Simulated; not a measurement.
# Grüneisen parameters and expansion of TiCo (Pm-3m), part 2 of 4

Aim: how the vibrations of TiCo shift with volume, and the expansion that follows. The starting cell is a computed one from a database.

DFT PBE, scalar-relativistic, plane waves, PAW.

So far. Step 2 (Probe on a coarse mesh): The start is under -1.9 GPa at this level and looks like a metal on this mesh.

### 4. Tight relaxation

The thresholds are tightened for a last relaxation ahead of the phonons, and where mesh or smearing change with them the cell follows.

Input file input.yaml:

```yaml
crystal:
  lattice:
    - [2.9855839457, 0.0, 0.0]
    - [0.0, 2.9855839457, 0.0]
    - [0.0, 0.0, 2.9855839457]
  atoms:
    - { symbol: Ti, position: [0.0, 0.0, 0.0] }
    - { symbol: Co, position: [0.5, 0.5, 0.5], spin: 1.09 }
kpoints:
  mp_grid: { grid: [16, 16, 16] }
hamiltonian:
  xc: pbe
scf:
  occupations: { method: gaussian, width: 0.15 }
  lower_state_search: "off"
output:
  forces: true
  stress: true
  eigenvalues: true
  populations: true
magnetization:
  spin_polarized: true
relax:
  adjacent_minimum: "off"
  f_tol: 0.001
  max_steps: 60
  cell: { stress_tol: 0.01 }
```

Started as:

```bash
$ dft run input.yaml --threads 8 --pin off --max-ram 16384MiB --backend cpu --events-out ev --progress --plain --runs-dir out
```

Numbers of over 12 decimals in the logs are rounded to 6 here.

Output:

```text
[...]
Crystal: 2 atoms, lattice volume = 26.613 Å³
Basis set: ecut = 420 eV, 485 PW (Γ), exchange–correlation on 40×40×40 points (8 copies of the dense FFT grid, shifted against one another)
Bands: 20, of which v1, the nominal top of the filled ones, is band 15 counted from 1 (14 counted from 0)
Symmetry: 48 space group operations
[...]
cell:  # Å, volume = 26.6095 Å³
    - [2.985466, 0, 0]
    - [0, 2.985466, 0.0]
    - [0, 0.0, 2.985466]
  atoms:
    - { symbol: Ti, position: [0, 0, 0] }
    - { symbol: Co, position: [0.5, 0.5, 0.5] }
--- Löwdin populations: 2 sites ---
  site symbol       q [e]    m [muB]
     0     Ti     11.8304    -0.0499
     1     Co     16.8091     0.9620
  spilling = 0.012429 (of n_electrons = 29.000000)
[key lines of the parts left out:]
SCF converged after 10 iterations
Magnetization: 0.8700 μB (14.9350 up, 14.0650 down)
Free energy (F): -7626.633423 eV
Fermi energy:    16.657274 eV
P = ⅓ Tr σ = -0.0010 GPa (-0.010 kbar)
```

Wall time 6.2 s (8 threads of Arm Neoverse V1, shared host); peak memory 0.49 GiB; 43 s of CPU time.

Little changed from the start: no atom moved by 0.005 Å and no cell edge by 0.1 %.

This step gave:

```yaml
magnetization: 0.8700 μB
absolute_magnetization: 1.100 μB
site_moments: -0.03525, 0.9764 μB
pressure: -0.001010 GPa
volume_per_atom: 13.30 Å³/atom
```

The residual pressure is -0.0010 GPa, small enough for phonons.

### 5. Phonons, V/V0 1

The same q-mesh and k-mesh are kept at every volume, so that much of their error can cancel in the differences.

input.yaml, the sections that differ from step 4:

```yaml
crystal:
  lattice:
    - [2.9854662065, 0.0, 0.0]
    - [0.0, 2.9854662065, 0.0]
    - [0.0, 0.0, 2.9854662065]
  atoms:
    - { symbol: Ti, position: [0.0, 0.0, 0.0] }
    - { symbol: Co, position: [0.5, 0.5, 0.5], spin: 1.07 }
output:
  eigenvalues: true
  populations: true
phonons:
  method: dfpt
  qmesh: [4, 4, 4]
  temperatures: { t_max: 1000, t_step: 50 }
  qpath:
    path:
      - [[0.0, 0.0, 0.0], [0.0, 0.5, 0.0], [0.5, 0.5, 0.0], [0.0, 0.0, 0.0], [0.5, 0.5, 0.5], [0.0, 0.5, 0.0]]
      - [[0.5, 0.5, 0.5], [0.5, 0.5, 0.0]]
    npoints: 10
# kpoints, hamiltonian, scf, magnetization: as in step 4
# relax: removed
```

Output:

```text
[...]
Crystal: 2 atoms, lattice volume = 26.609 Å³
Basis set: ecut = 420 eV, 485 PW (Γ), exchange–correlation on 40×40×40 points (8 copies of the dense FFT grid, shifted against one another)
Bands: 20, of which v1, the nominal top of the filled ones, is band 15 counted from 1 (14 counted from 0)
Symmetry: 48 space group operations
k-points: 165 of 4096
[...]
Starting moments: Σ|m| = 1.07 μB on 1 of 2 sites
[...]
SCF iter   1: F=—  HF=-7627.780348 eV  |F-HF|=—  |Δ(HF+E_count)|=         —  Δρ=1.43e-1 (↑6.49e-2 ↓1.43e-1)  dr2=1.21e1  dr2_m=6.73e-1  M=0.318 μB ∫|m|=0.455 μB  β_m=0.30  ethr=3.10e-3  ⟨swp⟩=4.0  Hψ=24164  notcnv=0
[...]
SCF iter  25: F=-7626.633423 eV  HF=-7626.633423 eV  |F-HF|=2.73e-12  |Δ(HF+E_count)|=  7.28e-12  Δρ=1.17e-7 (↑1.17e-7 ↓4.30e-8)  dr2=3.32e-12  dr2_m=8.53e-13  M=0.870 μB ∫|m|=1.095 μB  ethr=1.00e-12  ⟨swp⟩=4.9  Hψ=23724  notcnv=0
SCF 1 converged in 25 iterations: F = -7626.633423 eV  dr2 = 3.32e-12
[...]
SCF iter   7: F=-7626.633423 eV  HF=-7626.633423 eV  |F-HF|=9.09e-13  |Δ(HF+E_count)|=  6.37e-12  Δρ=4.04e-8 (↑2.08e-8 ↓4.04e-8)  dr2=9.47e-13  dr2_m=2.62e-14  M=0.870 μB ∫|m|=1.095 μB  ethr=1.00e-12  ⟨swp⟩=1.0  Hψ=14520  notcnv=0
SCF 2 converged in 7 iterations: F = -7626.633423 eV  dr2 = 9.47e-13
phonons: the bands overlap, so this run is a metal and interpolates without the dipole-dipole term. If the crystal is really an insulator or semiconductor, its LO-TO splitting is missing
NSCF: frozen V_eff on 165 k-points
WARN: eigensolver did not converge in 2 slots of this pass, the one above among them; of largest residual over every band (σ=↑ k=9): 1 band(s) unlocked (lowest unlocked band 19, counted from 0; max residual 8.86e-6 eV among the unlocked bands, 8.86e-6 eV over every band); of lowest unlocked band (σ=↑ k=9): band 19
[...]
DFPT response loops at q = (0, 0, 0) (fractional): preconditioner auto → Kerker (q_TF=auto, 2.768 Å⁻¹) (partly filled bands, converged f_vac=0.000); β = 1.00, the filter's whole step (`scf.mixing.beta` (0.30) is not read by the response loops under this deck's `scf.mixing.preconditioner`; to damp them name `kerker` or `kerker_dos`, under which they read `scf.mixing.beta`, and type it under 1.00, their step now; both keys bind the ground state too); Broyden in place of MSR1
[...]
SCF converged after 25 iterations
Magnetization: 0.8700 μB (14.9350 up, 14.0650 down)
Absolute magnetization: 1.0998 μB (∫|ρ↑−ρ↓|, with the PAW one-centre terms)
[...]
Per-site moments (μB) at R_I (Å): [(-0.035251, 1.066514), (0.976390, 1.066514)]
Free energy (F): -7626.633423 eV
[...]
Internal energy: -7626.615816 eV  (E = F + TS)
E sigma→0 (E₀):  -7626.624620 eV
Entropy (-TS):   -0.017607 eV (-8.803 meV/atom)
Fermi energy:    16.657274 eV
[...]
--- Band table (eV; the first three rows and the last of 330) ---
  k-point 0 ↑: bands = [... 11 lower, 14.7770, 14.7770, 14.7770, 17.1489, 17.1489, 19.3518, 19.3518, 19.3518, ... 1 higher]
  k-point 1 ↑: bands = [... 11 lower, 14.7710, 14.7710, 14.7893, 17.1155, 17.1628, 19.2442, 19.2442, 19.3365, ... 1 higher]
  k-point 2 ↑: bands = [... 11 lower, 14.7545, 14.7545, 14.8249, 17.0173, 17.1956, 18.9612, 18.9612, 19.2922, ... 1 higher]
  k-point 164 ↓: bands = [... 11 lower, 14.5483, 14.5483, 14.5483, 16.7374, 16.7374, 19.8084, 19.8084, 23.7952, ... 1 higher]
--- Phonons (Γ-DFPT): 2 representative perturbations + reference (Σ response iterations 6) ---
  ASR residual: 6.516e-5 → 0.000e0 eV/Å²; symmetrization residual: 6.529e-8 eV/Å²
  ASR residual per site (eV/Å²): 2.35e-5 6.52e-5
  Γ frequencies (cm⁻¹): 0.00 0.00 0.00 227.46 227.46 227.46
--- Phonons (arbitrary-q DFPT): 10 irreducible q on the 4×4×4 mesh ---
  q = [0.0000, 0.0000, 0.0000] (star 1, of the zone-centre solve; hermiticity 2.60e-8, symmetrization 5.98e-12): -0.00 -0.00 0.00 227.46 227.46 227.46
  q = [0.0000, 0.0000, 0.2500] (star 6, 4 solved perturbations in 4032 linear systems a pass and spin channel, the states on 1296 of 4096 k-point pairs; hermiticity 6.33e-7, symmetrization 4.70e-13): 86.65 86.65 141.35 213.20 213.20 254.64
[...]
q = [0.0000, 0.2500, -0.5000] (star 12, 6 solved perturbations on 1296 of 4096 k-point pairs; hermiticity 2.40e-7, symmetrization 1.23e-12): 148.38 153.08 162.52 165.87 233.74 303.85
[...]
sum rule: each row above includes the acoustic sum rule's correction from the zone centre's row sums; it moved no ω² by more than (0.55 cm⁻¹)²
  mesh force constants: q→R imaginary residual 1.38e-18; ASR residual 6.516e-5 → 0.000e0 eV/Å²; symmetrization residual 6.217e-15 eV/Å²
  interpolated dispersion: 62 rows × 6 modes
  density of states and harmonic sums: on the 24×24×24 q-mesh, interpolated from the force constants of a 4×4×4 supercell (no non-analytic term)
  largest difference from the sums on the solved wave vectors: F 1.28e-2 eV, S 1.68e-5 and C_V 4.20e-6 eV/K
  zero-point energy: 0.070747 eV/cell   skipped modes (ω ≤ 0): 3   left out of the sums: 3.62e-5 of the cell's modes: C_V's classical limit lies that fraction below 3 k_B per atom; for a crystal, a wire or a layer, F and S can be off by more, and a phonons.interpolated_qmesh denser along its periods is the remedy for the sampling
--- Löwdin populations: 2 sites ---
  site symbol       q [e]    m [muB]
     0     Ti     11.8304    -0.0499
     1     Co     16.8091     0.9620
  spilling = 0.012429 (of n_electrons = 29.000000)
```

It took 8.6 min on 8 threads; peak memory 6.3 GiB; 64 min of CPU time.

Numbers from this step:

| Property | Result |
| --- | --- |
| Γ frequencies | 0, 0, 0, 227.5, 227.5, 227.5 cm⁻¹ (negative: imaginary) |
| lowest frequency on the path | 0 cm⁻¹ |
| zero-point energy | 0.07075 eV/cell |
| point group | m-3m |
| highest frequency | 329.4 cm⁻¹ |
| Debye temperature from the second moment | 369 K |

No LO-TO term. Phonon branches along the path, in cm⁻¹:

```
    point  branch 1  branch 2  branch 3  branch 4  branch 5  branch 6
        Γ         0         0         0       228       228       228
        X       161       161       168       168       184       329
        M       146       146       160       165       279       279
        Γ         0         0         0       228       228       228
        R       178       178       178       271       271       271
        X       161       161       168       168       184       329
jump to R       178       178       178       271       271       271
        M       146       146       160       165       279       279
```

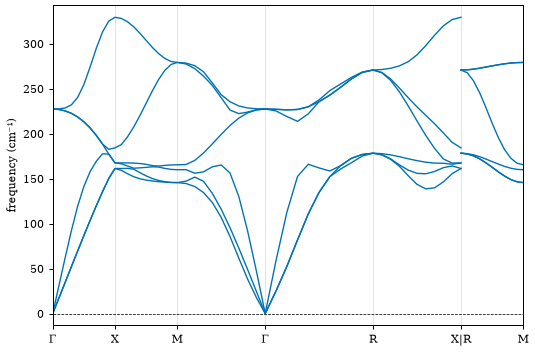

Phonon branches along the path.

The phonon density of states has structure finer than the step of the table below, so its rows give means over 20 cm⁻¹, whole bins alone (the curve runs from 2.5 to 332 cm⁻¹). Peaks (cm⁻¹: height): 162.5: 0.0924, 222.5: 0.0331, 272.5: 0.0339.

Tetrahedra on 24 24 24, mean over bins of 5 cm⁻¹. Table of phonon density of states by wavenumber; means over each step:

| wavenumber (cm⁻¹) | phonon density of states (1/cm⁻¹/cell) |
| --- | --- |
| 20 | 3.6e-4 |
| 40 | 0.00132 |
| 60 | 0.00277 |
| 80 | 0.00488 |
| 100 | 0.00825 |
| 120 | 0.0152 |
| 140 | 0.0389 |
| 160 | 0.0709 |
| 180 | 0.0244 |
| 200 | 0.0231 |
| 220 | 0.0294 |
| 240 | 0.0218 |
| 260 | 0.0234 |
| 280 | 0.0243 |
| 300 | 0.00827 |
| 320 | 0.00288 |

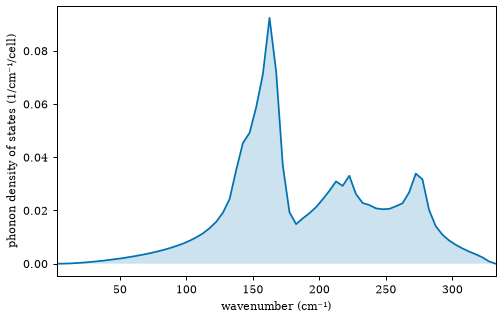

Phonon density of states, plotted against wavenumber.

Harmonic. Thermo, by row:

```csv
T (K),F_vib (meV/atom),S (J/mol-atom/K),C_V (J/mol-atom/K)
0,35.37,0,0
50,35.18,1.556,4.551
100,32.84,7.867,14.03
150,26.99,14.6,18.88
200,17.88,20.38,21.21
250,6.02,25.26,22.44
300,-8.18,29.42,23.16
350,-24.38,33.03,23.61
400,-42.34,36.2,23.92
450,-61.84,39.03,24.13
500,-82.74,41.58,24.28
550,-104.9,43.9,24.39
600,-128.2,46.03,24.48
650,-152.6,47.99,24.55
700,-177.9,49.81,24.6
750,-204.2,51.51,24.64
800,-231.3,53.1,24.68
850,-259.2,54.6,24.71
900,-287.9,56.01,24.73
950,-317.2,57.35,24.75
1000,-347.3,58.62,24.77
```

The modes has structure finer than the step of the table below, so its rows give means over 20 cm⁻¹, whole bins alone (the curve runs from -10 to 348 cm⁻¹). Peaks (cm⁻¹: height): Co 163.4: 0.0798; Ti 145.4: 0.0121, 222.0: 0.0266, 237.7: 0.0224, 273.8: 0.0325.

Phonopy on the run's constants, 19x19x19 mesh, Gaussian sigma 2.6 cm⁻¹. Modes against wavenumber; means over each step; values in 1/cm⁻¹/cell:

```
wavenumber (cm⁻¹)       Co       Ti
                0   1.0e-5   9.0e-6
               20   2.1e-4   1.7e-4
               40   7.1e-4   5.5e-4
               60  0.00160  0.00119
               80  0.00282  0.00198
              100  0.00513  0.00326
              120  0.00993  0.00533
              140   0.0280   0.0105
              160   0.0630  0.00878
              180   0.0147  0.00915
              200  0.00839   0.0147
              220  0.00856   0.0209
              240  0.00353   0.0177
              260  0.00185   0.0214
              280  0.00131   0.0232
              300   2.3e-4  0.00810
              320   2.9e-5  0.00302
```

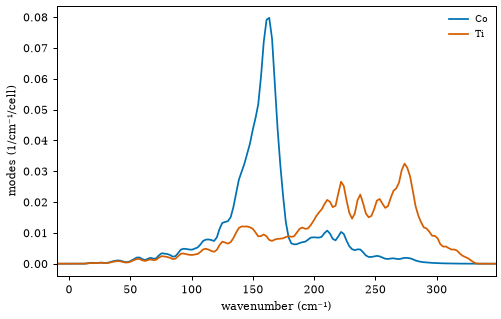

Modes, plotted against wavenumber.

No LO-TO term. Modes at Γ, with each element's share of the kinetic energy:

```csv
mode,frequency (cm⁻¹),symmetry,Ti %,Co %
1,0.0,T1u,45,55
2,0.0,T1u,45,55
3,0.0,T1u,45,55
4,227.5,T1u,55,45
5,227.5,T1u,55,45
6,227.5,T1u,55,45
```

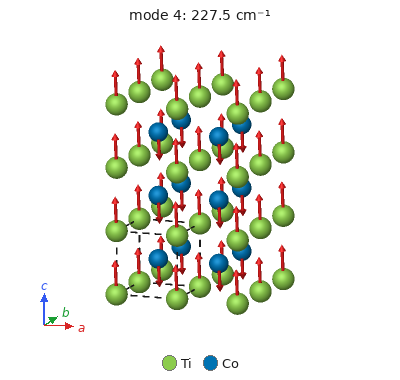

Displacement patterns of mode 4 at Γ; arrows are exaggerated. 2×2×3 cells are drawn. Some periodic images of atoms are drawn too.

No mode is imaginary beyond numerical noise at the solved wavevectors.

### 6. A cell at another volume, V/V0 1.015

Symmetry fixes every atom, so a single point at the scaled cell gives the energy and pressure of this member.

The cell differs from the one that the last finished run ended in (a 2.985 → 3.000 Å, b 2.985 → 3.000 Å, c 2.985 → 3.000 Å).

input.yaml, the sections that differ from step 5:

```yaml
crystal:
  lattice:
    - [3.0003195167, 0.0, 0.0]
    - [0.0, 3.0003195167, 0.0]
    - [0.0, 0.0, 3.0003195167]
  atoms:
    - { symbol: Ti, position: [0.0, 0.0, 0.0] }
    - { symbol: Co, position: [0.5, 0.5, 0.5], spin: 1.07 }
output:
  forces: true
  stress: true
  eigenvalues: true
  populations: true
# kpoints, hamiltonian, scf, magnetization: as in step 5
# phonons: removed
```

Output:

```text
[...]
Crystal: 2 atoms, lattice volume = 27.009 Å³
Basis set: ecut = 420 eV, 515 PW (Γ), exchange–correlation on 48×48×48 points (8 copies of the dense FFT grid, shifted against one another)
Bands: 20, of which v1, the nominal top of the filled ones, is band 15 counted from 1 (14 counted from 0)
Symmetry: 48 space group operations
[...]
k-points: 165 of 4096
[...]
Starting moments: Σ|m| = 1.07 μB on 1 of 2 sites
[...]
SCF iter   1: F=—  HF=-7627.814556 eV  |F-HF|=—  |Δ(HF+E_count)|=         —  Δρ=1.45e-1 (↑6.60e-2 ↓1.45e-1)  dr2=1.27e1  dr2_m=6.83e-1  M=0.313 μB ∫|m|=0.452 μB  β_m=0.30  ethr=3.10e-3  ⟨swp⟩=4.0  Hψ=24067  notcnv=0
[...]
SCF iter  23: F=-7626.630387 eV  HF=-7626.630387 eV  |F-HF|=1.75e-9  |Δ(HF+E_count)|=  3.17e-10  Δρ=2.71e-6 (↑2.71e-6 ↓1.27e-6)  dr2=2.26e-9  dr2_m=4.44e-10  M=0.879 μB ∫|m|=1.136 μB  ethr=8.12e-11  ⟨swp⟩=2.0  Hψ=19163  notcnv=0
SCF 1 converged in 23 iterations: F = -7626.630387 eV  dr2 = 2.26e-9
[...]
SCF converged after 23 iterations
an eigenvalue changed by more than its tolerance at an iteration that met the thresholds in force, so the SCF went on 1 time: the last check found none over its tolerance
Magnetization: 0.8791 μB (14.9395 up, 14.0605 down)
Absolute magnetization: 1.1385 μB (∫|ρ↑−ρ↓|, with the PAW one-centre terms)
[...]
Per-site moments (μB) at R_I (Å): [(-0.046151, 1.071821), (1.002641, 1.071821)]
Free energy (F): -7626.630387 eV
[...]
Internal energy: -7626.613376 eV  (E = F + TS)
E sigma→0 (E₀):  -7626.621882 eV
Entropy (-TS):   -0.017011 eV (-8.506 meV/atom)
Fermi energy:    16.362965 eV
[...]
--- Stress (GPa, compression-positive) ---
       -2.399304       0.000000       0.000000
        0.000000      -2.399304       0.000000
        0.000000       0.000000      -2.399304
  P = ⅓ Tr σ = -2.3993 GPa (-23.993 kbar)
--- Band table (eV; the first three rows and the last of 330) ---
  k-point 0 ↑: bands = [... 11 lower, 14.5002, 14.5002, 14.5002, 16.8431, 16.8431, 19.0109, 19.0109, 19.0109, ... 1 higher]
  k-point 1 ↑: bands = [... 11 lower, 14.4942, 14.4942, 14.5122, 16.8109, 16.8565, 18.9060, 18.9060, 18.9960, ... 1 higher]
  k-point 2 ↑: bands = [... 11 lower, 14.4779, 14.4779, 14.5468, 16.7163, 16.8877, 18.6298, 18.6298, 18.9532, ... 1 higher]
  k-point 164 ↓: bands = [... 11 lower, 14.2955, 14.2955, 14.2955, 16.4684, 16.4684, 19.4509, 19.4509, 23.3842, ... 1 higher]
--- Löwdin populations: 2 sites ---
  site symbol       q [e]    m [muB]
     0     Ti     11.8260    -0.0652
     1     Co     16.8090     0.9888
  spilling = 0.012584 (of n_electrons = 29.000000)
```

It took 3.8 s on 8 threads; peak memory 0.48 GiB; 27 s of CPU time.

This step gave:

* magnetization: 0.8791 μB
* absolute magnetization: 1.138 μB
* site moments: -0.04615, 1.003 μB
* pressure: -2.399 GPa
* volume per atom: 13.50 Å³/atom

The cell carries a net spin moment of 0.88 μB and an absolute one of 1.14 μB.

### 7. Phonons, V/V0 1.015

The same q-mesh and k-mesh are kept at every volume, so that much of their error can cancel in the differences.

input.yaml, the sections that differ from step 6:

```yaml
crystal:
  lattice:
    - [3.0003195167, 0.0, 0.0]
    - [0.0, 3.0003195167, 0.0]
    - [0.0, 0.0, 3.0003195167]
  atoms:
    - { symbol: Ti, position: [0.0, 0.0, 0.0] }
    - { symbol: Co, position: [0.5, 0.5, 0.5], spin: 1.1 }
output:
  eigenvalues: true
  populations: true
phonons:
  method: dfpt
  qmesh: [4, 4, 4]
  temperatures: { t_max: 1000, t_step: 50 }
  qpath:
    path:
      - [[0.0, 0.0, 0.0], [0.0, 0.5, 0.0], [0.5, 0.5, 0.0], [0.0, 0.0, 0.0], [0.5, 0.5, 0.5], [0.0, 0.5, 0.0]]
      - [[0.5, 0.5, 0.5], [0.5, 0.5, 0.0]]
    npoints: 10
# kpoints, hamiltonian, scf, magnetization: as in step 6
```

Output:

```text
[...]
Crystal: 2 atoms, lattice volume = 27.009 Å³
Basis set: ecut = 420 eV, 515 PW (Γ), exchange–correlation on 48×48×48 points (8 copies of the dense FFT grid, shifted against one another)
Bands: 20, of which v1, the nominal top of the filled ones, is band 15 counted from 1 (14 counted from 0)
Symmetry: 48 space group operations
k-points: 165 of 4096
[...]
ASR residual per site (eV/Å²): 9.57e-6 4.26e-5
  Γ frequencies (cm⁻¹): 0.00 0.00 0.00 220.92 220.92 220.92
--- Phonons (arbitrary-q DFPT): 10 irreducible q on the 4×4×4 mesh ---
[...]
interpolated dispersion: 62 rows × 6 modes
[...]
--- Löwdin populations: 2 sites ---
  site symbol       q [e]    m [muB]
     0     Ti     11.8260    -0.0653
     1     Co     16.8091     0.9888
  spilling = 0.012584 (of n_electrons = 29.000000)
[key lines of the parts left out:]
SCF converged after 26 iterations
Magnetization: 0.8791 μB (14.9395 up, 14.0605 down)
Free energy (F): -7626.630387 eV
Fermi energy:    16.362964 eV
```

Wall time 10 min (8 threads); peak memory 6.4 GiB.

No LO-TO term. The phonon branches at the labelled points (cm⁻¹):

```csv
point,branch 1,branch 2,branch 3,branch 4,branch 5,branch 6
Γ,0,0,0,221,221,221
X,158,158,164,164,180,324
M,144,144,158,161,271,271
Γ,0,0,0,221,221,221
R,174,174,174,265,265,265
X,158,158,164,164,180,324
jump to R,174,174,174,265,265,265
M,144,144,158,161,271,271
```

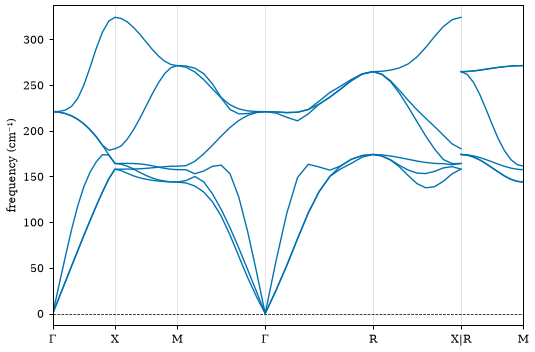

Phonon branches along the path.

No mode is imaginary beyond numerical noise at the solved wavevectors. The highest zone-centre mode (no LO–TO term) moved by -2.9 % for a volume change of +1.5 %.

### 8. A cell at another volume, V/V0 0.985

Symmetry fixes every atom, so a single point at the scaled cell gives the energy and pressure of this member.

The cell differs from the one that the last finished run ended in (a 3.000 → 2.970 Å, b 3.000 → 2.970 Å, c 3.000 → 2.970 Å).

input.yaml, the sections that differ from step 7:

```yaml
crystal:
  lattice:
    - [2.9704636106, 0.0, 0.0]
    - [0.0, 2.9704636106, 0.0]
    - [0.0, 0.0, 2.9704636106]
  atoms:
    - { symbol: Ti, position: [0.0, 0.0, 0.0] }
    - { symbol: Co, position: [0.5, 0.5, 0.5], spin: 1.07 }
output:
  forces: true
  stress: true
  eigenvalues: true
  populations: true
# kpoints, hamiltonian, scf, magnetization: as in step 7
# phonons: removed
```

Output:

```text
[...]
Crystal: 2 atoms, lattice volume = 26.210 Å³
Basis set: ecut = 420 eV, 485 PW (Γ), exchange–correlation on 40×40×40 points (8 copies of the dense FFT grid, shifted against one another)
Bands: 20, of which v1, the nominal top of the filled ones, is band 15 counted from 1 (14 counted from 0)
Symmetry: 48 space group operations
[...]
k-point 2 ↑: bands = [... 11 lower, 15.0399, 15.0399, 15.1118, 17.3279, 17.5136, 19.3025, 19.3025, 19.6414, ... 1 higher]
  k-point 164 ↓: bands = [... 11 lower, 14.8081, 14.8081, 14.8081, 17.0131, 17.0131, 20.1759, 20.1759, 24.2184, ... 1 higher]
--- Löwdin populations: 2 sites ---
  site symbol       q [e]    m [muB]
     0     Ti     11.8349    -0.0352
     1     Co     16.8094     0.9328
  spilling = 0.012268 (of n_electrons = 29.000000)
[key lines of the parts left out:]
SCF converged after 24 iterations
Magnetization: 0.8579 μB (14.9289 up, 14.0711 down)
Free energy (F): -7626.630252 eV
Fermi energy:    16.960438 eV
P = ⅓ Tr σ = 2.5837 GPa (25.837 kbar)
```

It took 3.1 s on 8 threads; peak memory 0.47 GiB.

The cell carries a net spin moment of 0.86 μB and an absolute one of 1.06 μB.

(Continued in part 3 of 4.)

[Logs are printed without paths, hosts, clocks, repeated set-up lines and the standing remarks that a program may print on its own settings, such as how far it seeks lower states.]

[Hosts, paths, dates, database ids (printed as entryN), source tags and the programs' standing remarks are cut or masked in the printed files.]

[A step with changed settings may run another functional than the one named; its input shows which.]

[Pressures of single members of a volume series are the stress at the run's cutoff; with an incomplete basis they can lie off −dE/dV of the same runs, and they are not shown converged.]
